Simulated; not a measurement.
# Y on the Ga site in GaN: how the atoms around it move

Y on the Ga site in GaN, a crystal with space group P6₃mc: neutral, in a supercell of 72 atoms. The atoms were relaxed with r²SCAN.

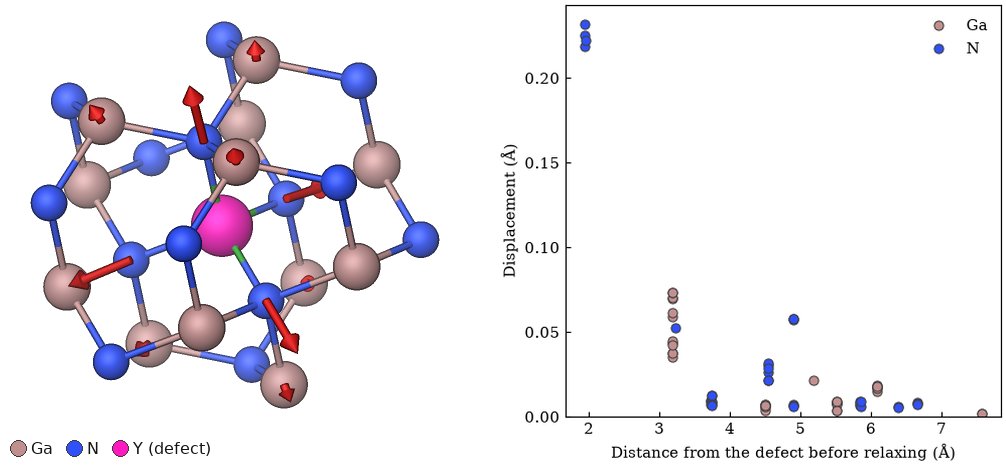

Left: the surroundings of the defect before relaxing, with arrows 6 times as long as the displacements. Right: how far each other atom moves.

The nearest neighbours of the Y atom are four N. Their distance from it grows from 1.95 to 2.17 Å on average. The largest displacement of another atom is 0.23 Å; beyond 4.8 Å, half the shortest distance between a defect and its periodic image, no atom moves by more than 0.06 Å.

Run time: 91 s on 8 threads of Arm Neoverse V2, shared host (relaxation of atoms, r2SCAN, YGa35N36, 72 atoms, k-mesh 1×1×1, cutoff 500 eV).
